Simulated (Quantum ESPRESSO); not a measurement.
# Band structure of MoSe₂

MoSe₂, trigonal, space group R3m (No. 160), with a = 3.320 Å and c = 20.579 Å. The bands below were taken from an LDA calculation by Quantum ESPRESSO (a plane-wave cutoff of 1415 eV). Dots are the computed points. Zero is the top of the valence band.

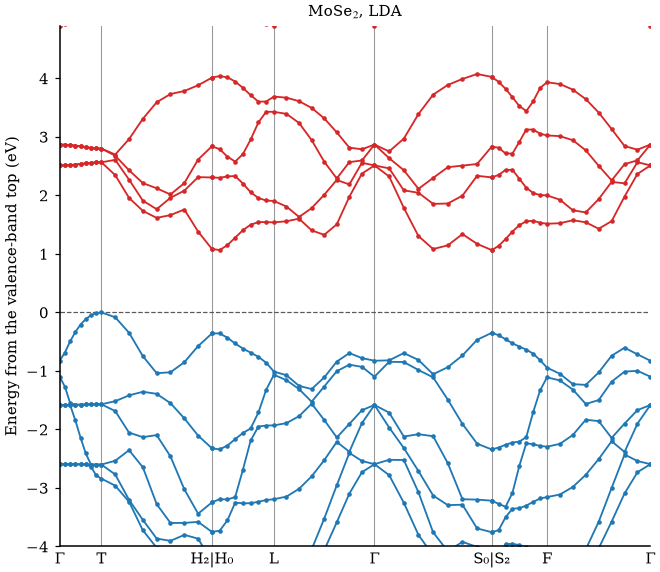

On the lines shown, the highest filled state is at T, the lowest empty one at S₀. That makes an indirect gap of 1.06 eV. Vertical transitions start at 1.41 eV, at S₀. LDA as a rule gives too small a gap, so the measured one is probably larger. The run leaves out spin–orbit coupling, which splits some of these bands by up to a few tenths of an eV. MoSe₂ normally takes another structure (P6₃/mmc).

Measured cost of this study's runs, whether or not they are used above (Quantum ESPRESSO's pw.x, LDA, MoSe2, 3 atoms, cutoff 104 Ry), all on 4 MPI ranks of Arm Neoverse V1, shared host:

| run | k-mesh | wall time |
| --- | --- | --- |
| SCF | 8×8×8 | 6.2 min |
| bands at fixed density | – | 54 s |

Each time is that of one step. Some steps read the files of earlier runs, which need not all be listed here.

[This study's Quantum ESPRESSO runs used version 7.5.]
